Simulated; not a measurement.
# Single-point calculation of LuGa2Pd

- system: LuGa2Pd (Cmcm, 8 atoms in the cell)
- method: DFT, PBEsol, plane waves, PAW, no spin polarisation

The structure derives from a Materials Project entry.

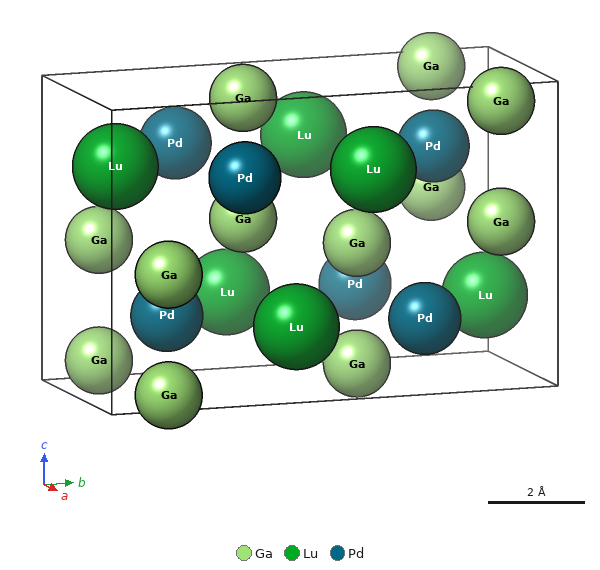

Fig. 1: The input geometry (spheres-only view of the cell 2 times as large as that of the calculation, set on its symmetry axes, seen slightly off an axis). An atom can appear more than once, as a periodic image.

## Summary

```json
{"quantity": "outcome", "value": "converged"}
{"quantity": "space group (tolerance 0.01 Å)", "value": "Cmcm (63)"}
{"quantity": "electrons treated", "value": "138"}
{"quantity": "free energy", "value": "−58015.5530 eV"}
{"quantity": "Fermi energy", "value": "15.590 eV"}
{"quantity": "gap on the k-point mesh", "value": "none (metallic)"}
{"quantity": "pressure", "value": "0.00 GPa"}
{"quantity": "largest force (length of the vector)", "value": "0.007 eV/Å"}
{"quantity": "hardware", "value": "8 threads of Arm Neoverse V2, 24 GiB of memory available, shared host"}
{"quantity": "wall time", "value": "9.7 s (CPU time 74 s)"}
{"quantity": "peak memory", "value": "1.2 GiB"}
```

## Remarks

Settings chosen away from the usual ones: accuracy set to medium; scf.convergence.dr2_threshold set to 1e-06. The program warns: the SCF threshold is loose for the printed forces; the SCF threshold is looser than advised for the printed stress.

## Input file
```yaml
crystal:
  lattice:
    - [2.1558667245, -4.9565412007, 0.0]
    - [2.1558667245, 4.9565412007, 0.0]
    - [0.0, 0.0, 6.472210966]
  atoms:
    - { symbol: Ga, position: [0.8723789511, 0.1276210489, 0.4481255731] }
    - { symbol: Ga, position: [0.1276210489, 0.8723789511, 0.5518744269] }
    - { symbol: Ga, position: [0.8723789511, 0.1276210489, 0.0518744269] }
    - { symbol: Ga, position: [0.1276210489, 0.8723789511, 0.9481255731] }
    - { symbol: Lu, position: [0.5862086795, 0.4137913205, 0.25] }
    - { symbol: Lu, position: [0.4137913205, 0.5862086795, 0.75] }
    - { symbol: Pd, position: [0.2984329214, 0.7015670786, 0.25] }
    - { symbol: Pd, position: [0.7015670786, 0.2984329214, 0.75] }
basis:
  ecutwfc: 420
kpoints:
  mp_grid: { grid: [8, 8, 6] }
hamiltonian:
  xc: pbesol
scf:
  occupations: { method: gaussian, width: 0.05 }
  convergence: { dr2_threshold: 1.0e-06 }
output:
  forces: true
  eigenvalues: true
  stress: true
accuracy: medium
```

Run as:
```bash
dft run input.yaml --threads 8 --pin off --max-ram 14336MiB --backend cpu --events-out ev --progress --plain --runs-dir out
```

## Log
```
Warning: scf.convergence.dr2_threshold = 1e-6 eV is looser than this run's default, which is 1e-7 eV or tighter. The error in the forces grows as the threshold's square root, so leave the key out unless less accurate forces are enough
Warning: output.stress: scf.convergence.dr2_threshold = 1e-6 eV is looser than the 8e-10 eV advised for a printed stress (1e-10 eV for each atom of the cell: 8). What an SCF threshold leaves in a stress goes as its square root, and in the free energy as the threshold itself, and one threshold admits the most on a small cell: of the crystals measured, under no hybrid functional and no lock of the moments, on runs that ended without the residual-converged pass, on stresses that held no estimate of that error, the worst erred by over 100 MPa in a component at 1e-7 eV an atom and by under 5 at 1e-10. Set scf.convergence.dr2_threshold to 8e-10 eV or tighter. The threshold is an SCF's pass mark: one that does not reach it within its budget of iterations ends unconverged, or closes short of it on a stop that the run arms, and scf.convergence.dr2_threshold's page says what that costs each kind of run
Engine: dft, aarch64-unknown-linux-gnu
Pseudopotentials: kind: paw
Pseudopotential: Ga, paw, valence charge 13, recommended cutoff 420 eV (normal), Ga.paw
Pseudopotential: Lu, paw, valence charge 25, recommended cutoff 420 eV (normal), Lu.paw
Pseudopotential: Pd, paw, valence charge 18, recommended cutoff 420 eV (normal), Pd.paw
Functional definition: PBEsol
  exchange = pbesol_x
  correlation = pbesol_c
Crystal: 8 atoms, lattice volume = 138.319 Å³
Basis set: ecut = 420 eV, 2671 PW (Γ), exchange–correlation on 80×80×90 points (8 copies of the dense FFT grid, shifted against one another)
Bands: 83, of which v1, the nominal top of the filled ones, is band 69 counted from 1 (68 counted from 0)
Symmetry: 8 space group operations
Space group: Cmcm (ITA 63), of the structure as read, at distance tolerance 5.2e-5 Å
k-points: 84 of 384
Non-local potential: Ga, projectors of the file, l = 0: 2, l = 1: 2, l = 2: 3, l = 3: 1
Non-local potential: Lu, projectors of the file, l = 0: 3, l = 1: 2, l = 2: 2, l = 3: 3
Non-local potential: Pd, projectors of the file, l = 0: 2, l = 1: 2, l = 2: 2, l = 3: 1
PAW form: soft (Blöchl's): semilocal exchange-correlation on the pseudo side does not see the compensation charge
PAW frozen core: Ga, regenerated for the run's functional, and the local potential with it (the file was generated under x = pbe(κ = 0.804, μ = 0.2195149727645171), c = pbe(β = 0.06672455060314922))
PAW frozen core: Lu, regenerated for the run's functional, and the local potential with it (the file was generated under x = pbe(κ = 0.804, μ = 0.2195149727645171), c = pbe(β = 0.06672455060314922))
PAW frozen core: Pd, regenerated for the run's functional, and the local potential with it (the file was generated under x = pbe(κ = 0.804, μ = 0.2195149727645171), c = pbe(β = 0.06672455060314922))
PAW one-centre angular grid: Ga, 590 points (default); XC on 64 Gauss nodes
PAW one-centre angular grid: Lu, 590 points (default); XC on 64 Gauss nodes
PAW one-centre angular grid: Pd, 590 points (default); XC on 64 Gauss nodes
Initial density: superposition of atomic densities (neutral atoms: chi_scale 0, normalization atom), corrected by the library's trained network
Initial wavefunctions: pseudopotential atomic-orbital guess
Functional: x = pbesol(κ = 0.804, μ = 0.12345679012345678), c = pbesol(β = 0.046)
SCF iter   1: F=—  HF=-58015.571066 eV  |F-HF|=—  |Δ(HF+E_count)|=         —  Δρ=5.78e-3  dr2=4.36e-2  ethr=1.77e-3  ⟨swp⟩=6.0  Hψ=27919  notcnv=0  defer=123
preconditioner: auto → Kerker (q_TF=auto, 2.727 Å⁻¹)  [metal: Δε(μ)=0.037 eV  Ē_g=13.674 eV  σ=0.050 eV  W_gap=0.38  n_scr=52 (ndim 8)  ℏωp=34.3 eV  f_vac=0.000  D(μ)=2.30/eV (n_scr^D=12)]
SCF iter   2: F=—  HF=-58015.554118 eV  |F-HF|=—  |Δ(HF+E_count)|=   1.69e-2  Δρ=2.37e-3  dr2=7.71e-3  ethr=3.16e-5  ⟨swp⟩=2.8  Hψ=15023  notcnv=0  defer=498
SCF iter   3: F=—  HF=-58015.553565 eV  |F-HF|=—  |Δ(HF+E_count)|=   5.53e-4  Δρ=9.43e-4  dr2=1.34e-3  ethr=5.59e-6  ⟨swp⟩=2.0  Hψ=11965  notcnv=0  defer=498
SCF iter   4: F=—  HF=-58015.553009 eV  |F-HF|=—  |Δ(HF+E_count)|=   5.56e-4  Δρ=5.94e-4  dr2=5.47e-4  ethr=9.69e-7  ⟨swp⟩=3.0  Hψ=14316  notcnv=0  defer=498
SCF iter   5: F=—  HF=-58015.552990 eV  |F-HF|=—  |Δ(HF+E_count)|=   1.85e-5  Δρ=2.32e-4  dr2=1.29e-4  ethr=3.96e-7  ⟨swp⟩=2.0  Hψ=10117  notcnv=0  defer=498
SCF iter   6: F=—  HF=-58015.552961 eV  |F-HF|=—  |Δ(HF+E_count)|=   2.97e-5  Δρ=8.08e-5  dr2=1.21e-5  ethr=9.35e-8  ⟨swp⟩=2.5  Hψ=11943  notcnv=0  defer=498
SCF iter   7: F=—  HF=-58015.552958 eV  |F-HF|=—  |Δ(HF+E_count)|=   2.52e-6  Δρ=3.97e-5  dr2=2.39e-6  ethr=8.78e-9  ⟨swp⟩=2.1  Hψ=12133  notcnv=0  defer=498
SCF iter   8: F=-58015.552957 eV  HF=-58015.552957 eV  |F-HF|=4.08e-7  |Δ(HF+E_count)|=   9.79e-7  Δρ=1.63e-5  dr2=2.80e-7  ethr=7.25e-10  ⟨swp⟩=12.4  Hψ=47037  notcnv=0
SCF 1 converged in 8 iterations: F = -58015.552957 eV  dr2 = 2.80e-7
  greatest PAW one-centre occupation: 0.999 electrons in one spin orbital (limit 2), on the Pd atom at site 7 (counted from 0), in its partial waves of l = 0
SCF converged after 8 iterations
Free energy (F): -58015.552957 eV
Harris-Foulkes:  -58015.552957 eV  (|F-HF|=4.08e-7)
Internal energy: -58015.549831 eV  (E = F + TS)
E sigma→0 (E₀):  -58015.551394 eV
Entropy (-TS):   -0.003126 eV (-0.391 meV/atom)
Fermi energy:    15.590018 eV
--- Per-component energies (eV) ---
  E_band       = -203.884002
  E_kinetic    = 2338.144473
  E_local      = -23035.253123  (includes V_loc(G=0)·N_el)
  E_nonlocal   = 3295.250574
  E_hartree    = 9986.267446
  E_xc         = -1051.163788
  E_vxc        = -1181.259726  (∫ρ·V_xc dr)
  E_paw        = -29670.813067  (= ΣΔE_a)
  E_vpaw       = -1593.353441  (= ΣTr[D̂ρ^β])
  E_aug_tail   = -0.000009  (compensation charges beyond the density's cutoff)
  E_ewald      = -19884.423631
  E_core_change = 6.441295  (= ΣΔE_core)
  E_smearing   = -0.003126  (= −TS)
  E_closure    = -0.000000  (closes the sum)
  Σ components = -58015.552957   (vs F -58015.552957, Δ=0.00e0)
--- Forces (eV/Å), atoms counted from 1 ---
  atom   1  Ga     0.00000000    -0.00450161     0.00482573
  atom   2  Ga     0.00000000     0.00450161    -0.00482573
  atom   3  Ga     0.00000000    -0.00450161    -0.00482573
  atom   4  Ga     0.00000000     0.00450161     0.00482573
  atom   5  Lu     0.00000000    -0.00007488     0.00000000
  atom   6  Lu     0.00000000     0.00007488     0.00000000
  atom   7  Pd     0.00000000     0.00114616     0.00000000
  atom   8  Pd     0.00000000    -0.00114616     0.00000000
  max |Σ_I F_I| component: 4.16e-17 eV/Å
--- Stress (GPa, compression-positive) ---
        0.009613       0.000000       0.000000
        0.000000      -0.012946       0.000000
        0.000000       0.000000       0.012832
  P = ⅓ Tr σ = 0.0032 GPa (0.032 kbar)
--- Band table (eV; the first three rows and the last of 84) ---
  k-point 0: bands = ["-69.3441", "-69.3440", "-40.4581", "-40.4536", "-35.0961", "-35.0950", "-35.0922", "-35.0921", "-35.0910", "-35.0881", "-11.2690", "-11.1639", "-11.1578", "-11.1478", "-11.1454", "-11.1338", "0.8009", "0.8487", "0.9090", "0.9332", "0.9342", "0.9472", "0.9580", "1.0153", "1.0304", "1.0471", "1.0481", "1.0744", "1.0770", "1.1019", "1.1206", "1.1248", "1.1394", "1.1399", "1.1990", "1.2468", "5.3693", "8.4140", "8.8789", "10.5843", "10.6070", "10.6815", "10.6974", "10.7246", "10.7377", "10.7409", "10.7437", "10.7458", "10.7504", "10.7528", "10.7642", "10.7732", "10.7836", "11.0134", "11.1115", "11.2123", "11.4372", "11.6210", "11.6764", "11.8812", "12.2758", "12.2785", "12.5856", "13.4404", "13.5017", "14.4323", "14.7165", "15.1452", "15.7748", "15.8180", "16.2134", "17.0340", "17.6538", "17.9378", "18.1462", "18.6277", "19.7227", "20.1062", "20.3699", "20.5973", "21.2611", "21.4167", "22.0740"]
  k-point 1: bands = ["-69.3441", "-69.3440", "-40.4578", "-40.4539", "-35.0960", "-35.0951", "-35.0922", "-35.0921", "-35.0907", "-35.0883", "-11.2632", "-11.1719", "-11.1628", "-11.1489", "-11.1381", "-11.1332", "0.8073", "0.8543", "0.9025", "0.9348", "0.9402", "0.9455", "0.9535", "1.0091", "1.0195", "1.0443", "1.0635", "1.0758", "1.0794", "1.0959", "1.1225", "1.1342", "1.1392", "1.1405", "1.1951", "1.2390", "5.4807", "7.8065", "9.3278", "10.4598", "10.6349", "10.6991", "10.7003", "10.7238", "10.7389", "10.7442", "10.7453", "10.7460", "10.7508", "10.7511", "10.7630", "10.7735", "10.7874", "10.8798", "11.1003", "11.4783", "11.4787", "11.5792", "11.8475", "11.9001", "12.1350", "12.3238", "12.7260", "13.4408", "13.5203", "14.3754", "14.6306", "14.7599", "15.6063", "16.1286", "16.3696", "17.1338", "17.7285", "18.2996", "18.3913", "18.5003", "19.2678", "19.8694", "20.0658", "21.0763", "21.1079", "21.3073", "22.1122"]
  k-point 2: bands = ["-69.3441", "-69.3440", "-40.4570", "-40.4548", "-35.0958", "-35.0952", "-35.0922", "-35.0922", "-35.0902", "-35.0888", "-11.2467", "-11.1961", "-11.1599", "-11.1518", "-11.1325", "-11.1317", "0.8242", "0.8600", "0.8991", "0.9323", "0.9423", "0.9459", "0.9523", "0.9817", "1.0271", "1.0391", "1.0768", "1.0791", "1.0824", "1.0883", "1.1274", "1.1369", "1.1450", "1.1492", "1.1884", "1.2189", "5.8088", "7.0221", "9.7118", "10.2124", "10.6897", "10.7047", "10.7164", "10.7203", "10.7366", "10.7443", "10.7476", "10.7480", "10.7511", "10.7598", "10.7618", "10.7729", "10.7963", "10.8197", "11.1232", "11.4457", "11.5990", "11.8393", "11.9609", "11.9611", "12.1227", "12.2285", "13.1216", "13.4415", "13.5735", "14.2337", "14.4425", "14.6164", "15.1688", "15.8673", "16.9161", "17.5858", "17.8135", "18.3272", "18.6042", "18.8938", "19.1737", "19.5419", "20.0784", "20.6737", "20.7156", "21.3100", "21.8951"]
  k-point 83: bands = ["-69.3440", "-69.3440", "-40.4563", "-40.4563", "-35.0955", "-35.0955", "-35.0913", "-35.0913", "-35.0894", "-35.0894", "-11.2284", "-11.2284", "-11.1547", "-11.1547", "-11.1342", "-11.1342", "0.8358", "0.8358", "0.8921", "0.8921", "0.9450", "0.9450", "0.9621", "0.9621", "0.9642", "0.9642", "1.0975", "1.0975", "1.1202", "1.1202", "1.1634", "1.1634", "1.1639", "1.1639", "1.2057", "1.2057", "7.3223", "7.3223", "8.3922", "8.3922", "10.7168", "10.7168", "10.7368", "10.7368", "10.7400", "10.7400", "10.7489", "10.7489", "10.7561", "10.7561", "10.7690", "10.7690", "10.7766", "10.7766", "11.3385", "11.3385", "11.6490", "11.6490", "11.7712", "11.7712", "11.9677", "11.9677", "12.2659", "12.2659", "15.2609", "15.2609", "15.4405", "15.4405", "16.4226", "16.4226", "17.4744", "17.4744", "18.8481", "18.8481", "18.8504", "18.8504", "19.5927", "19.5927", "20.0522", "20.0522", "20.5370", "20.5370", "21.0151"]
```

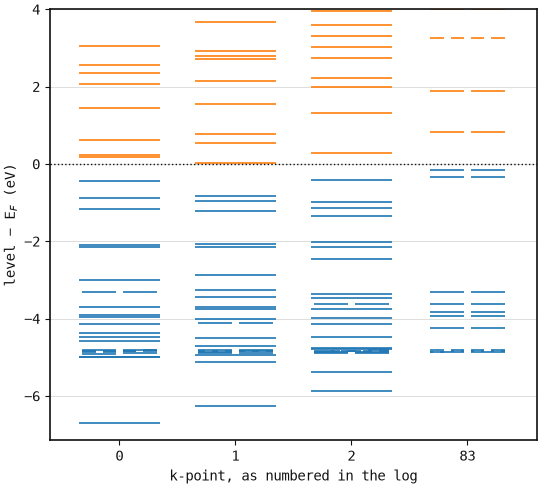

Fig. 2: Kohn–Sham levels near the Fermi level (dotted) at the few k-points that the log prints; levels within 0.02 eV of each other stand side by side. The system is metallic on the full mesh.
